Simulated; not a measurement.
## AlH₂F: molecular dynamics

AlH₂F, computed with RKS BLYP/def2-SVP.

The geometry comes from this level: PBE0-D4/def2-TZVP.

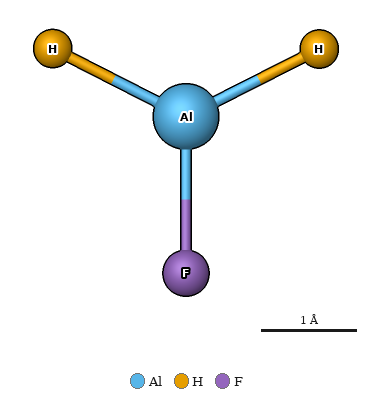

Figure 1. The structure as given in the input (ball-and-stick view, seen on its broad side). Sticks mark near contacts. Bond lengths as drawn: Al–F 1.65 Å and Al–H 1.58 Å.

### Input
```yaml
crystal:
  periodic: [false, false, false]
  atoms:
    - {symbol: Al, position_ang: [0.028647, 0.047598, 0.001532]}
    - {symbol: H, position_ang: [1.600175, -0.065877, 0.014778]}
    - {symbol: H, position_ang: [-0.806362, 1.383648, -0.020491]}
    - {symbol: F, position_ang: [-0.822459, -1.365369, 0.004180]}
basis:
  gaussian: {orbitals: def2-SVP}
hamiltonian: {xc: {name: BLYP}}
md: {timestep: 2 fs, n_steps: 15, ensemble: nve, temperature: 500, initial_velocities: maxwell_boltzmann, seed: 129}
scf: {omitted_lower_state_checks: [starts]}
```

Hardware: 4 threads of AMD EPYC, 31 GiB of memory available, shared host.

Command:
```bash
dft run in.yaml --threads 4 --pin off --events-out ev --progress --plain --max-ram 3916MiB
```

### The program's output
```
Functional definition: BLYP
  name "BLYP"
  cite "Becke, Phys. Rev. A 38, 3098 (1988) doi:10.1103/PhysRevA.38.3098"
  cite "Lee, Yang & Parr, Phys. Rev. B 37, 785 (1988) doi:10.1103/PhysRevB.37.785"
  parameter beta = 0.0042
  parameter a = 0.04918
  parameter b = 0.132
  parameter c = 0.2533
  parameter d = 0.349
  exchange = b88_x(beta = beta)
  correlation = lyp_c(a = a, b = b, c = c, d = d)
these checks for a lower state are left out or cut short: starts
457 factors; their error is unknown
mean field evaluation 1: about -9340.3004 eV, gradient 4.0e1 eV
mean field evaluation 2: about -9323.1334 eV, gradient 1.1e2 eV
mean field evaluation 4: about -9343.2000 eV, gradient 2.3e0 eV
mean field evaluation 8: about -9343.1884 eV, gradient 8.6e-3 eV
mean field -9343.18842116 eV, -343.3558414372 hartree, gradient 1.5e-5 eV, S^2 0.000000; 0 other end points of the search recorded, 0 dependent functions left out
the calculation of the forces begins
reference -9343.18869900 eV, -343.3558516475 hartree; 12, 12 occupied and 30, 30 virtual orbitals, 457 factors
md step     0: t =     0.00 fs  T =   500.0 K  F+E_penalty+E_count = -9343.18842116 eV  E_kin = 0.129260 eV  conserved = -9343.05916116 eV  (21 SCF iters)
these checks for a lower state are left out or cut short: starts, cluster_reference, orbital_swaps, neighbouring_geometries, increment
457 factors; their error is unknown
mean field evaluation 16: about -9343.1471 eV, gradient 9.5e-3 eV
mean field -9343.12084242 eV, -343.3533579642 hartree, gradient 8.0e-6 eV, S^2 0.000000; 0 other end points of the search recorded, 0 dependent functions left out
[... from here on the field's lines of each further geometry are left out, up to the last ...]
md step     1: t =     2.00 fs  T =   268.8 K  F+E_penalty+E_count = -9343.12084242 eV  E_kin = 0.069484 eV  conserved = -9343.05135887 eV  (24 SCF iters)
md step     2: t =     4.00 fs  T =   127.1 K  F+E_penalty+E_count = -9343.07814751 eV  E_kin = 0.032850 eV  conserved = -9343.04529746 eV  (24 SCF iters)
md step     3: t =     6.00 fs  T =   310.4 K  F+E_penalty+E_count = -9343.13602601 eV  E_kin = 0.080246 eV  conserved = -9343.05577992 eV  (25 SCF iters)
md step     4: t =     8.00 fs  T =   395.8 K  F+E_penalty+E_count = -9343.15988616 eV  E_kin = 0.102316 eV  conserved = -9343.05756987 eV  (25 SCF iters)
md step     5: t =    10.00 fs  T =   228.6 K  F+E_penalty+E_count = -9343.11016757 eV  E_kin = 0.059102 eV  conserved = -9343.05106588 eV  (25 SCF iters)
md step     6: t =    12.00 fs  T =   104.9 K  F+E_penalty+E_count = -9343.07473167 eV  E_kin = 0.027126 eV  conserved = -9343.04760606 eV  (24 SCF iters)
md step     7: t =    14.00 fs  T =   216.1 K  F+E_penalty+E_count = -9343.10625319 eV  E_kin = 0.055853 eV  conserved = -9343.05039983 eV  (25 SCF iters)
md step     8: t =    16.00 fs  T =   405.1 K  F+E_penalty+E_count = -9343.16174246 eV  E_kin = 0.104734 eV  conserved = -9343.05700840 eV  (25 SCF iters)
md step     9: t =    18.00 fs  T =   354.7 K  F+E_penalty+E_count = -9343.14889412 eV  E_kin = 0.091695 eV  conserved = -9343.05719886 eV  (25 SCF iters)
md step    10: t =    20.00 fs  T =   130.4 K  F+E_penalty+E_count = -9343.08019716 eV  E_kin = 0.033716 eV  conserved = -9343.04648095 eV  (25 SCF iters)
md step    11: t =    22.00 fs  T =   186.1 K  F+E_penalty+E_count = -9343.09742048 eV  E_kin = 0.048106 eV  conserved = -9343.04931474 eV  (24 SCF iters)
md step    12: t =    24.00 fs  T =   413.8 K  F+E_penalty+E_count = -9343.16553266 eV  E_kin = 0.106984 eV  conserved = -9343.05854905 eV  (25 SCF iters)
md step    13: t =    26.00 fs  T =   387.9 K  F+E_penalty+E_count = -9343.15543615 eV  E_kin = 0.100274 eV  conserved = -9343.05516257 eV  (25 SCF iters)
md step    14: t =    28.00 fs  T =   203.9 K  F+E_penalty+E_count = -9343.10165066 eV  E_kin = 0.052722 eV  conserved = -9343.04892865 eV  (25 SCF iters)
the calculation of the forces begins
reference -9343.09515253 eV, -343.3524138781 hartree; 12, 12 occupied and 30, 30 virtual orbitals, 457 factors
these checks for a lower state are left out or cut short: starts
457 factors; their error is unknown
mean field -9343.09487308 eV, -343.3524036084 hartree, gradient 1.1e-5 eV, S^2 0.000000; 0 other end points of the search recorded, 0 dependent functions left out
the calculation of the forces begins
reference -9343.09515253 eV, -343.3524138781 hartree; 12, 12 occupied and 30, 30 virtual orbitals, 457 factors
md step    15: t =    30.00 fs  T =   181.6 K  F+E_penalty+E_count = -9343.09487308 eV  E_kin = 0.046947 eV  conserved = -9343.04792599 eV  (10 SCF iters)
```

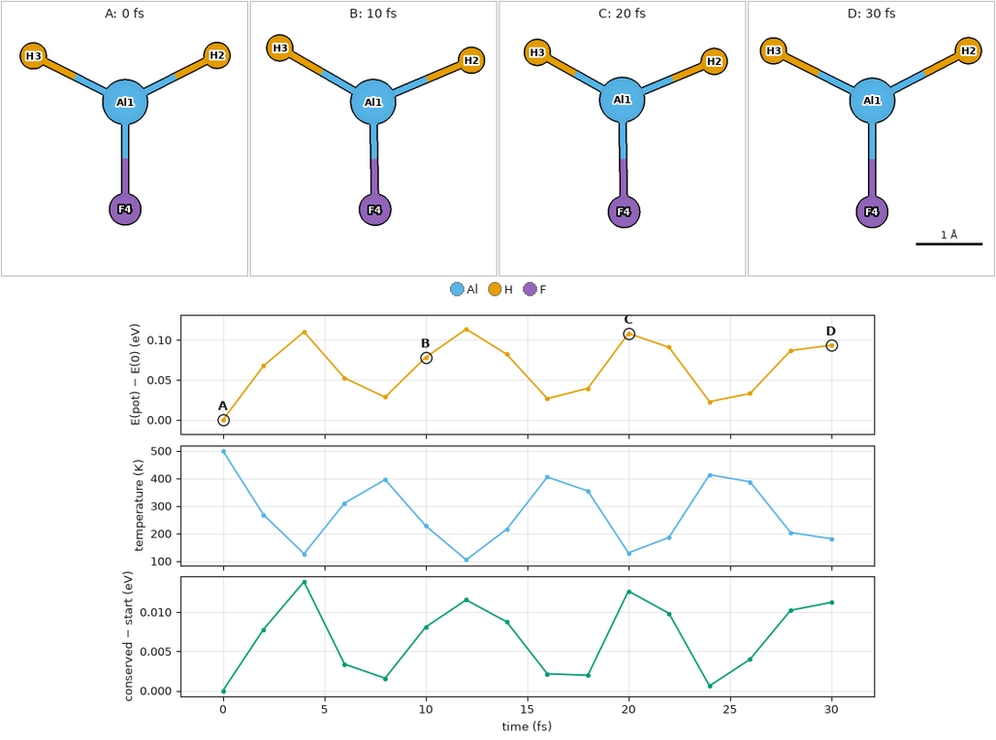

Figure 2. Frames of the molecular dynamics (ball-and-stick, seen on its broad side) above the curves, on which the letters mark them. The trajectory kept here has 16 frames over 30 fs. The temperature starts at 500 K, ranges from 105 to 500 K and averages 283 K over the second half. The potential energy ends 0.094 eV above its first value. The conserved quantity stays within 0.014 eV. After an unweighted best fit of the last frame on the first, the root-mean-square displacement is 0.08 Å.

```
Total energy: -9343.09515253 eV, -343.3524138781 hartree
Atom 0 at     0.041629     0.066181    -0.003022 Å, force    -0.227824     0.245023     0.204660 eV/Å
Atom 1 at     1.692578    -0.040260     0.059118 Å, force    -0.813483     0.031187    -0.083210 eV/Å
Atom 2 at    -0.858395     1.499520     0.026552 Å, force     0.603799    -0.979997    -0.071641 eV/Å
Atom 3 at    -0.843038    -1.399268     0.005799 Å, force     0.437508     0.703788    -0.049809 eV/Å
Dipole moment:     0.142001     0.203404    -0.031682 e Å
Checks for a lower state left out: starts
```

### Trajectory as extended XYZ (Å, eV, eV/Å), 16 frames, from step=0 to step=15
```
4
Properties=species:S:1:pos:R:3:forces:R:3 step=0 time_fs=0.0 energy=-9343.18842 temperature=500.0
Al    0.0286    0.0476    0.0015    0.4429   0.7350  -0.0124
H     1.6002   -0.0659    0.0148    0.1538  -0.0078   0.0053
H    -0.8064    1.3836   -0.0205   -0.0789   0.1324   0.0019
F    -0.8225   -1.3654    0.0042   -0.5178  -0.8595   0.0051
4
Properties=species:S:1:pos:R:3:forces:R:3 step=1 time_fs=2.0 energy=-9343.12084 temperature=268.8
Al    0.0252    0.0482    0.0039    0.5518   0.0708  -0.0735
H     1.5555   -0.0869   -0.0082    0.7612  -0.0421   0.0347
H    -0.7516    1.3433   -0.0422   -0.6373   0.9883   0.0056
F    -0.8181   -1.3630    0.0032   -0.6758  -1.0170   0.0332
4
Properties=species:S:1:pos:R:3:forces:R:3 step=2 time_fs=4.0 energy=-9343.07815 temperature=127.1
Al    0.0226    0.0490    0.0062    0.6521  -0.1625  -0.1236
H     1.5400   -0.1095   -0.0298    0.9430  -0.0451   0.0550
H    -0.7212    1.3409   -0.0637   -0.8228   1.2773   0.0082
F    -0.8152   -1.3627    0.0022   -0.7723  -1.0697   0.0604
4
Properties=species:S:1:pos:R:3:forces:R:3 step=3 time_fs=6.0 energy=-9343.13603 temperature=310.4
Al    0.0209    0.0495    0.0083    0.7246   0.3469  -0.2251
H     1.5606   -0.1339   -0.0493    0.5406   0.0207   0.0845
H    -0.7223    1.3873   -0.0849   -0.4696   0.6452   0.0581
F    -0.8138   -1.3646    0.0014   -0.7956  -1.0128   0.0824
4
Properties=species:S:1:pos:R:3:forces:R:3 step=4 time_fs=8.0 energy=-9343.15989 temperature=395.8
Al    0.0202    0.0505    0.0101    0.8077   0.9726  -0.3564
H     1.6018   -0.1574   -0.0656   -0.0862   0.1242   0.1237
H    -0.7414    1.4585   -0.1039    0.0182  -0.2508   0.1355
F    -0.8140   -1.3686    0.0007   -0.7397  -0.8460   0.0972
4
Properties=species:S:1:pos:R:3:forces:R:3 step=5 time_fs=10.0 energy=-9343.11017 temperature=228.6
Al    0.0207    0.0529    0.0114    0.8326   1.2159  -0.4559
H     1.6398   -0.1762   -0.0771   -0.5551   0.2116   0.1561
H    -0.7598    1.5200   -0.1177    0.3338  -0.8474   0.1937
F    -0.8158   -1.3743    0.0003   -0.6113  -0.5801   0.1061
4
Properties=species:S:1:pos:R:3:forces:R:3 step=6 time_fs=12.0 energy=-9343.07473 temperature=104.9
Al    0.0224    0.0570    0.0120    0.7209   1.0470  -0.4995
H     1.6565   -0.1870   -0.0827   -0.7314   0.2557   0.1709
H    -0.7655    1.5491   -0.1240    0.4415  -1.0581   0.2174
F    -0.8187   -1.3811    0.0000   -0.4311  -0.2446   0.1113
4
Properties=species:S:1:pos:R:3:forces:R:3 step=7 time_fs=14.0 energy=-9343.10625 temperature=216.1
Al    0.0251    0.0627    0.0119    0.4666   0.5491  -0.4838
H     1.6453   -0.1879   -0.0817   -0.6012   0.2474   0.1648
H    -0.7542    1.5377   -0.1221    0.3617  -0.9131   0.2057
F    -0.8226   -1.3885    0.0000   -0.2271   0.1166   0.1133
4
Properties=species:S:1:pos:R:3:forces:R:3 step=8 time_fs=16.0 energy=-9343.16174 temperature=405.1
Al    0.0285    0.0691    0.0111    0.1217  -0.2507  -0.4066
H     1.6110   -0.1793   -0.0744   -0.1756   0.1834   0.1386
H    -0.7291    1.4913   -0.1122    0.0796  -0.3894   0.1574
F    -0.8269   -1.3956    0.0002   -0.0257   0.4566   0.1106
4
Properties=species:S:1:pos:R:3:forces:R:3 step=9 time_fs=18.0 energy=-9343.14889 temperature=354.7
Al    0.0320    0.0751    0.0097   -0.2065  -1.2842  -0.2824
H     1.5699   -0.1637   -0.0619    0.4391   0.0796   0.1005
H    -0.7009    1.4300   -0.0963   -0.3868   0.4670   0.0814
F    -0.8313   -1.4018    0.0006    0.1542   0.7375   0.1004
4
Properties=species:S:1:pos:R:3:forces:R:3 step=10 time_fs=20.0 energy=-9343.08020 temperature=130.4
Al    0.0353    0.0794    0.0080   -0.4195  -2.1145  -0.1719
H     1.5457   -0.1451   -0.0454    0.9008  -0.0048   0.0685
H    -0.6876    1.3866   -0.0774   -0.7843   1.1819   0.0222
F    -0.8353   -1.4064    0.0013    0.3030   0.9374   0.0811
4
Properties=species:S:1:pos:R:3:forces:R:3 step=11 time_fs=22.0 energy=-9343.09742 temperature=186.1
Al    0.0380    0.0806    0.0059   -0.5307  -2.0776  -0.1225
H     1.5560   -0.1267   -0.0264    0.8134  -0.0086   0.0508
H    -0.7042    1.3885   -0.0575   -0.6988   1.0364   0.0171
F    -0.8388   -1.4092    0.0021    0.4162   1.0498   0.0546
4
Properties=species:S:1:pos:R:3:forces:R:3 step=12 time_fs=24.0 energy=-9343.16553 temperature=413.8
Al    0.0399    0.0788    0.0038   -0.5320  -1.3273  -0.0809
H     1.5974   -0.1086   -0.0054    0.2443   0.0434   0.0306
H    -0.7477    1.4300   -0.0370   -0.2009   0.2068   0.0250
F    -0.8413   -1.4099    0.0030    0.4886   1.0771   0.0253
4
Properties=species:S:1:pos:R:3:forces:R:3 step=13 time_fs=26.0 energy=-9343.15544 temperature=387.9
Al    0.0410    0.0751    0.0014   -0.4241  -0.5489   0.0004
H     1.6482   -0.0888    0.0168   -0.3725   0.0804  -0.0040
H    -0.7988    1.4794   -0.0156    0.2809  -0.5560   0.0062
F    -0.8429   -1.4083    0.0039    0.5157   1.0245  -0.0026
4
Properties=species:S:1:pos:R:3:forces:R:3 step=14 time_fs=28.0 energy=-9343.10165 temperature=203.9
Al    0.0415    0.0707   -0.0009   -0.2995  -0.0248   0.1050
H     1.6847   -0.0659    0.0388   -0.7488   0.0738  -0.0458
H    -0.8391    1.5076    0.0061    0.5511  -0.9467  -0.0316
F    -0.8435   -1.4047    0.0049    0.4973   0.8977  -0.0276
4
Properties=species:S:1:pos:R:3:forces:R:3 step=15 time_fs=30.0 energy=-9343.09487 temperature=181.6
Al    0.0416    0.0662   -0.0030   -0.2278   0.2450   0.2047
H     1.6926   -0.0403    0.0591   -0.8135   0.0312  -0.0832
H    -0.8584    1.4995    0.0266    0.6038  -0.9800  -0.0716
F    -0.8430   -1.3993    0.0058    0.4375   0.7038  -0.0498
```

### Summary

| quantity | value |
| --- | --- |
| outcome | finished |
| mean temperature over the second half | 283 K |
| trajectory | 15 steps, 30 fs |
| ensemble | nve |
| temperature in the input | 500 K |
| time step | 2 fs |
| potential energy (last step) | −9343.0952 eV |
| SCF solution under orbital rotations (last step) | stable |
| largest force (length of the vector) (last step) | 1.153 eV/Å |
| dipole moment (last step) | 1.20 D |
| wall time | 1.9 s (CPU time 5.7 s) |
| peak memory | 0.21 GiB |

So short a trajectory is not equilibrated.
